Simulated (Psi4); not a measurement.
# C3H6S (SMILES CC1CS1): PBE/6-31G(d) (spherical functions)

Aim: the vertical ionisation energy of C3H6S at PBE/6-31G* (spherical functions), from 2 runs. 

The results are computed with Psi4 1.11.

3 further runs of the same task are left out: 3 set aside as unsound or not needed.

**What was measured.**

NIST CCCBDB quotes, for the gas: dipole moment 1.95 D.

The results are compared with them further down.

**1. The molecule**

C3H6S has 10 atoms, charge 0, and is taken as a singlet. As SMILES, `CC1CS1`. The coordinates come from a PBE0-D4/def2-TZVP relaxation.

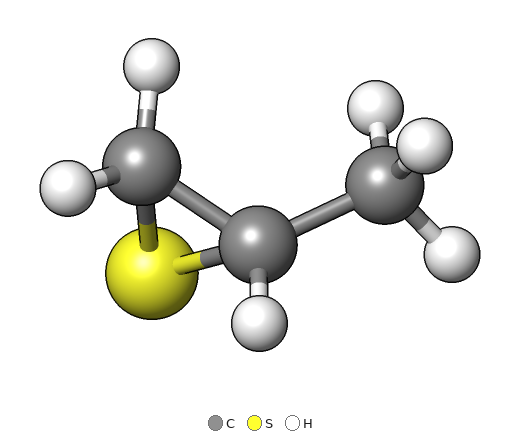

Viewed from a chosen angle; carbon grey, sulfur yellow, hydrogen white.

**2. The energy at PBE/6-31G(d) (spherical functions)**

File job.json:

```json
{
 "schema_name": "qcschema_input",
 "schema_version": 1,
 "molecule": {
  "schema_name": "qcschema_molecule",
  "schema_version": 2,
  "symbols": ["C", "C", "C", "S", "H", "H", "H", "H", "H", "H"],
  "geometry": [-1.45860401, 1.84337114, 0.29704605, 0.1600787, -0.07636383, -1.01616243, 1.71556896, -1.85998184, 0.46657338, -0.91749983, -3.32448179, -1.12920585, -3.03435214, 2.43168068, -0.89695851, -2.23182324, 1.06633466, 2.04449469, -0.3429286, 3.52401797, 0.75757231, 0.97902931, 0.54221912, -2.79462148, 1.56042245, -1.77452842, 2.50976416, 3.57010839, -2.37228659, -0.23852123],
  "molecular_charge": 0,
  "molecular_multiplicity": 1,
  "fix_symmetry": "c1",
  "fix_com": true,
  "fix_orientation": true
 },
 "driver": "energy",
 "model": {
  "method": "pbe",
  "basis": "6-31G*"
 },
 "keywords": {
  "puream": true,
  "e_convergence": 1e-09,
  "d_convergence": 1e-08,
  "scf_type": "pk",
  "dft_radial_points": 99,
  "dft_spherical_points": 590,
  "scf_properties": ["LOWDIN_CHARGES", "QUADRUPOLE", "WIBERG_LOWDIN_INDICES"]
 }
}
```

On the command line:

```console
psi4 --qcschema job.json -n 1 --memory 2200MB
```

stdout (excerpt; [...] marks lines left out):

```text
[...]
  Running in c1 symmetry.
[...]
  Nuclear repulsion =  161.000948948537257
[...]
  Multiplicity = 1
[...]
  Nalpha       = 20
  Nbeta        = 20
[...]
    Number of basis functions: 72
[...]
   @RKS iter   1:  -515.33540432955465    1.40797e-01   1.19093e-02 ADIIS/DIIS
[...]
   @RKS iter  12:  -515.74084675068912   -8.75389e-12   6.88740e-09 DIIS
[...]
    Orbital Energies [Eh]
    ---------------------
    Doubly Occupied:
       1A    -88.029355     2A     -9.934265     3A     -9.923705
       4A     -9.888361     5A     -7.656033     6A     -5.679964
       7A     -5.676092     8A     -5.666846     9A     -0.799353
      10A     -0.657103    11A     -0.554656    12A     -0.521334
      13A     -0.439110    14A     -0.397912    15A     -0.374150
      16A     -0.349018    17A     -0.325923    18A     -0.277609
      19A     -0.265027    20A     -0.185470
[...]
  @RKS Final Energy:  -515.74084675068912
   => Energetics <=
    Nuclear Repulsion Energy =            161.0009489485372569
    One-Electron Energy =               -1027.0782762532019206
    Two-Electron Energy =                 394.2426134220683025
    DFT Exchange-Correlation Energy =     -43.9061328680927616
    Empirical Dispersion Energy =           0.0000000000000000
    VV10 Nonlocal Energy =                  0.0000000000000000
    Total Energy =                       -515.7408467506891157
[...]
 Multipole Moments:
 ------------------------------------------------------------------------------------
     Multipole            Electronic (a.u.)      Nuclear  (a.u.)        Total (a.u.)
 ------------------------------------------------------------------------------------
 L = 1.  Multiply by 2.5417464519 to convert [e a0] to [Debye]
 Dipole X            :         12.1105624          -11.6772792            0.4332832
 Dipole Y            :         51.0344109          -50.3321184            0.7022925
 Dipole Z            :         18.4294069          -18.2008217            0.2285852
 Magnitude           :                                                    0.8562712
 L = 2.  Multiply by 1.3450342976 to convert [e a0^2] to [Debye ang]
 Quadrupole XX       :        -98.0298765           74.4918797          -23.5379969
 Quadrupole XY       :          6.6829613           -8.2224339           -1.5394727
[...]
```

The result, in JSON:

```text
{
 "driver": "energy",
 "model": {
  "method": "pbe",
  "basis": "6-31G*"
 },
 "success": true,
 "return_result": -515.7408467506891,
 "properties": {
  "calcinfo_nbasis": 72,
  "calcinfo_nmo": 72,
  "calcinfo_nalpha": 20,
  "calcinfo_nbeta": 20,
  "calcinfo_natom": 10,
  "nuclear_repulsion_energy": 161.00094894853726,
  "return_energy": -515.7408467506891,
  "scf_one_electron_energy": -1027.078276253202,
  "scf_two_electron_energy": 394.2426134220683,
  "scf_xc_energy": -43.90613286809276,
  "scf_dipole_moment": [0.4332832067744725, 0.7022925249617273, 0.22858523941951248],
  "scf_total_energy": -515.7408467506891,
  "scf_iterations": 12
 }
}
```

It took 13 s on 1 thread of Intel Xeon 6975P-C (Granite Rapids), shared host; peak memory 1.3 GiB.

**3. The doublet cation: energy and forces at UPBE/6-31G(d) (spherical functions)**

File calc.in:

```
memory 2200 mb

molecule m {
  1 2
  C     -0.771860     0.975470     0.157190
  C      0.084710    -0.040410    -0.537730
  C      0.907840    -0.984260     0.246900
  S     -0.485520    -1.759240    -0.597550
  H     -1.605710     1.286790    -0.474650
  H     -1.181030     0.564280     1.081900
  H     -0.181470     1.864830     0.400890
  H      0.518080     0.286930    -1.478850
  H      0.825740    -0.939040     1.328110
  H      1.889220    -1.255360    -0.126220
  symmetry c1
  no_reorient
  no_com
}

set basis 6-31G*
set reference uks
set puream true
set e_convergence 1e-09
set d_convergence 1e-08
set scf_type pk
set dft_radial_points 99
set dft_spherical_points 590
set maxiter 100

E, wfn = gradient('pbe', return_wfn=True)
oeprop(wfn, 'WIBERG_LOWDIN_INDICES', 'MAYER_INDICES', 'MULLIKEN_CHARGES', title='PBE')
```

On the command line:

```console
psi4 -n 1 calc.in calc.out
```

calc.out (excerpt; [...] marks lines left out):

```text
[...]
  Running in c1 symmetry.
[...]
  Nuclear repulsion =  161.000948939061118
[...]
  Multiplicity = 2
[...]
  Nalpha       = 20
  Nbeta        = 19
[...]
    Number of basis functions: 72
[...]
   @UKS iter   1:  -515.02710393932307    4.49097e-01   1.18574e-02 ADIIS/DIIS
[...]
   @UKS iter  14:  -515.42365167610876   -1.59162e-12   8.48889e-09 DIIS
[...]
   @S^2 Observed:                7.531766044E-01
[...]
  @UKS Final Energy:  -515.42365167610876
   => Energetics <=
    Nuclear Repulsion Energy =            161.0009489390611179
    One-Electron Energy =               -1016.7395782250779348
    Two-Electron Energy =                 383.9124110621380055
    DFT Exchange-Correlation Energy =     -43.5974334522299642
    Empirical Dispersion Energy =           0.0000000000000000
    VV10 Nonlocal Energy =                  0.0000000000000000
    Total Energy =                       -515.4236516761087614
[...]
 Multipole Moments:
 ------------------------------------------------------------------------------------
     Multipole            Electronic (a.u.)      Nuclear  (a.u.)        Total (a.u.)
 ------------------------------------------------------------------------------------
 L = 1.  Multiply by 2.5417464519 to convert [e a0] to [Debye]
 Dipole X            :         11.7793094          -11.6772791            0.1020303
 Dipole Y            :         49.0194196          -50.3321184           -1.3126988
 Dipole Z            :         17.7455436          -18.2008216           -0.4552780
 Magnitude           :                                                    1.3931498
[...]
  -Total Gradient:
     Atom            X                  Y                   Z
    ------   -----------------  -----------------  -----------------
       1        0.012826035621     0.003371274830     0.000252364665
       2       -0.011074335569    -0.015890854610    -0.005005676175
       3       -0.002660137205    -0.008068068224     0.000523688366
       4        0.007903693693     0.014344075234     0.002980152610
       5        0.004864667395    -0.003373244666     0.003802103385
       6        0.002890367271     0.000049744145    -0.007418620617
       7       -0.006818053260    -0.003071667040     0.000160930063
       8       -0.000880909623     0.000089484778     0.011909011714
       9        0.001571951508     0.005157870493    -0.010864377766
      10       -0.008623018305     0.007390359990     0.003663927112
[...]
```

Wall time 24 s (1 thread of Intel Xeon 6975P-C (Granite Rapids), shared host); peak memory 1.3 GiB.

**4. Results**

At PBE/6-31G* (spherical functions):

| quantity | value |
| --- | --- |
| singlet C3H6S: total energy | -515.74085 Eh |
| singlet C3H6S: dipole moment | 2.18 D |
| singlet C3H6S: HOMO energy | -5.05 eV |
| singlet C3H6S: LUMO energy | -0.36 eV |
| singlet C3H6S: HOMO–LUMO gap | 4.69 eV |
| doublet cation: total energy | -515.42365 Eh |
| doublet cation: HOMO energy (highest over α and β) | -13.61 eV |
| doublet cation: LUMO energy (lowest over α and β) | -12.10 eV |
| doublet cation: ⟨S²⟩ | 0.753 |
| doublet cation: largest force on an atom | 1.029 eV/Å |
| vertical ionisation energy (to the doublet cation) | 8.631 eV |

What this shows: The vertical ionisation energy comes to 8.63 eV (199 kcal/mol). −ε(HOMO) before ionisation, 5.05 eV, is 3.58 eV below this ionisation energy. At PBE/6-31G*: The measured dipole moment is 1.95 D (NIST CCCBDB); the computed value is 0.23 D (12 %) too high. Mulliken charges (doublet cation) run from -0.51 on C1 to +0.61 on S4; they depend strongly on the basis.
